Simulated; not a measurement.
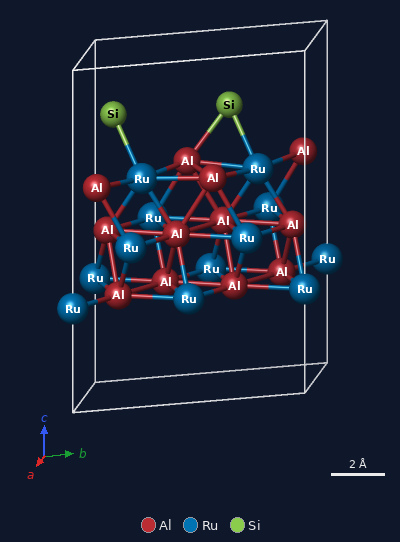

*The structure (ball-and-stick view of the 1 × 2 repeat of the cell, with the vacuum cut short, seen slightly off an axis). An atom can appear more than once, as a periodic image.*

# Single-point calculation of Al₆Ru₃Si (part 1 of 3)

- system: Al₆Ru₃Si (slab, 10 atoms in the cell)
- method: DFT, PBE, plane waves, PAW, spin-polarised

The structure derives from a Materials Project entry. Figures and captions count atoms from 1; the log counts them from 0 in places.

**Input file**
```yaml
crystal:
  lattice:
    - [4.6715837674, 0.0, 0.0]
    - [-2.2687706725, 4.0836716973, 0.0]
    - [0.0, 0.0, 23.4177033698]
  atoms:
    - { symbol: Al, position: [0.3290116663, 0.6709883337, 0.3629732543] }
    - { symbol: Al, position: [0.6709883337, 0.3290116663, 0.3629732543] }
    - { symbol: Ru, position: [0.0, 0.0, 0.3629732543] }
    - { symbol: Al, position: [0.6737694593, 0.8317693624, 0.4577076701] }
    - { symbol: Al, position: [0.3262305407, 0.1682306376, 0.4577076701] }
    - { symbol: Ru, position: [0.0, 0.5, 0.4570729692] }
    - { symbol: Al, position: [0.8377069712, 0.1746499353, 0.5551712271] }
    - { symbol: Al, position: [0.1622930288, 0.8253500647, 0.5551712271] }
    - { symbol: Ru, position: [0.5, 0.5, 0.5483466272] }
    - { symbol: Si, position: [1.0877069712, 0.1746499353, 0.6406699972], spin: 2.0 }
basis:
  ecutwfc: "40.4 Ry"
kpoints:
  mp_grid: { grid: [7, 7, 1] }
hamiltonian:
  xc: pbe
scf:
  occupations: { method: gaussian, width: 0.05 }
  lower_state_search: "off"
output:
  forces: true
  eigenvalues: true
magnetization:
  spin_polarized: true
efield:
  axis: 3
  dipole_correction: true
  ramp_width: 0.04
```

Machine: 2 threads of Intel Xeon @ 2.70GHz, 189 GiB of memory available, shared host.

Command:
```bash
dft run input.yaml --threads 2 --pin off --max-ram 5120MiB --backend cpu --events-out ev --progress --plain --runs-dir out
```

**The program's output**
```
Engine: dft, x86_64-unknown-linux-gnu
Pseudopotentials: kind: paw
Pseudopotential: Al, paw, valence charge 3, recommended cutoff 420 eV (normal), Al.paw
Pseudopotential: Ru, paw, valence charge 16, recommended cutoff 420 eV (normal), Ru.paw
Pseudopotential: Si, paw, valence charge 4, recommended cutoff 420 eV (normal), Si.paw
Functional definition: PBE
  parameter kappa = 0.804
  parameter beta = 0.06672455060314922
  exchange = pbe_x(kappa = kappa, mu = beta*pi^2/3)
  correlation = pbe_c(beta = beta)
Crystal: 10 atoms, lattice volume = 446.745 Å³
Basis set: ecut = 549.6700021689576 eV, 13047 PW (Γ), exchange–correlation on 72×72×360 points (8 copies of the dense FFT grid, shifted against one another)
Bands: 46, of which v1, the nominal top of the filled ones, is band 35 counted from 1 (34 counted from 0)
Symmetry: 1 space group operations
k-points: 25 of 49 (time reversal used)
Non-local potential: Al, projectors of the file, l = 0: 2, l = 1: 2, l = 2: 1
Non-local potential: Ru, projectors of the file, l = 0: 3, l = 1: 2, l = 2: 2, l = 3: 1
Non-local potential: Si, projectors of the file, l = 0: 2, l = 1: 2, l = 2: 2
PAW form: soft (Blöchl's): semilocal exchange-correlation on the pseudo side does not see the compensation charge
PAW one-centre angular grid: Al, 110 points (default); XC on 64 Gauss nodes
PAW one-centre angular grid: Ru, 590 points (default); XC on 64 Gauss nodes
PAW one-centre angular grid: Si, 110 points (default); XC on 64 Gauss nodes
Initial density: superposition of atomic densities (neutral atoms: chi_scale 0, normalization atom)
Starting moments: Σ|m| = 2 μB on 1 of 10 sites
Initial wavefunctions: pseudopotential atomic-orbital guess
Functional: x = pbe(κ = 0.804, μ = 0.2195149727645171), c = pbe(β = 0.06672455060314922)
```

The run behind this (10 atoms in its input) took 3.3 min (wall time) on 2 threads of Intel Xeon at 2.7 GHz. The machine was shared, and the program was a development build.
